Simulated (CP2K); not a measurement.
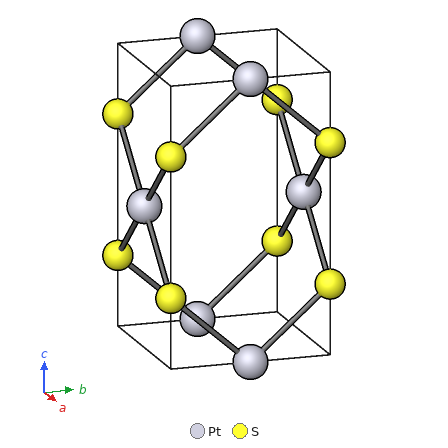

System: PtS, space group P4_2/mmc (No. 131). The picture shows the conventional cell.

The given structure:
```xyz
4
Lattice="3.4945 0.0000 0.0000 0.0000 3.4945 0.0000 0.0000 0.0000 6.1163" Properties=species:S:1:pos:R:3 pbc="T T T"
Pt    0.0000    1.7472    0.0000
Pt    1.7472    0.0000    3.0581
S     0.0000    0.0000    1.5291
S     0.0000    0.0000    4.5872
```

How it was computed, with CP2K 2026.2: DFT in Gaussian orbitals with a plane-wave density, no spin polarisation; energies at scaled volumes of the given cell, shape and fractions fixed, counted from the fit's minimum, third-order Birch-Murnaghan fit. Level: PBEsol.

k mesh 8×8×5; occupations Fermi–Dirac; smearing width 0.05 eV; potentials GTH PBE with UZH TZVP basis; density cutoff 6123 eV; program settings ngrids 5, basis sets Pt TZVP-MOLOPT-PBE-GTH-q18, basis sets S TZVP-MOLOPT-PBE-GTH-q6, cutoff ry 450 Ry, rel cutoff ry 60 Ry.

Predict the energy and pressure against volume. The volume takes the values 17.55, 17.93, 18.30, 18.67, 19.05, 19.42, 19.79 Å³/atom.

A third-order Birch–Murnaghan fit gives V0 = 18.51 Å³/atom, B0 = 157 GPa and B′ = 5.1. The energy is 27.23 meV/atom at volume 17.55 Å³/atom and 38.00 meV/atom at 19.79 Å³/atom; the lowest computed point is at volume 18.67 Å³/atom (0.67 meV/atom), in a single well. The pressure falls from 9.59 GPa at volume 17.55 Å³/atom to −8.87 GPa at 19.79 Å³/atom, and changes sign near 18.52 Å³/atom.

| volume (Å³/atom) | energy (meV/atom) | pressure (GPa) |
| --- | --- | --- |
| 17.55 | 27.23 | 9.59 |
| 17.93 | 9.74 | 5.50 |
| 18.30 | 1.23 | 1.87 |
| 18.67 | 0.67 | −1.33 |
| 19.05 | 7.15 | −4.17 |
| 19.42 | 19.83 | −6.67 |
| 19.79 | 38.00 | −8.87 |

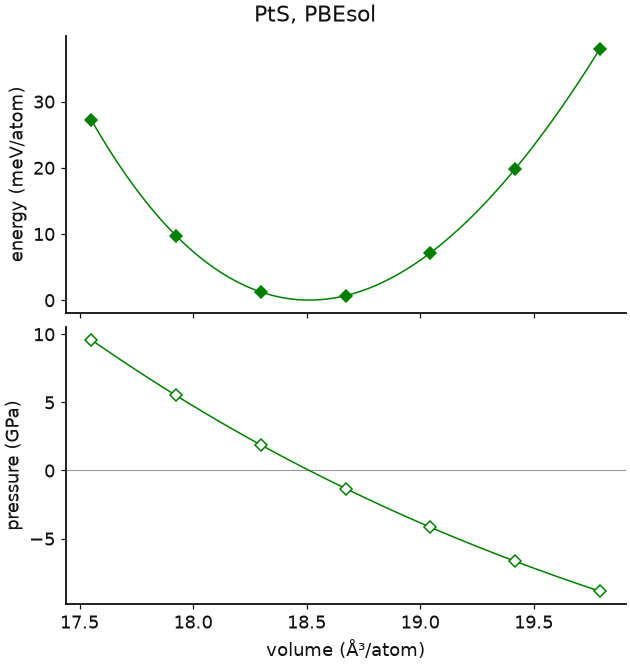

Note: spin-orbit coupling left out, heavy elements; shape and atomic fractions are frozen while scaling, which makes layered, chain and framework solids too stiff.

Timing: the PBEsol equation of state behind this (4 atoms in its input) took 2.4 min of wall time on 4 threads of Arm Neoverse V2. The host was shared with other jobs, which can slow a run.
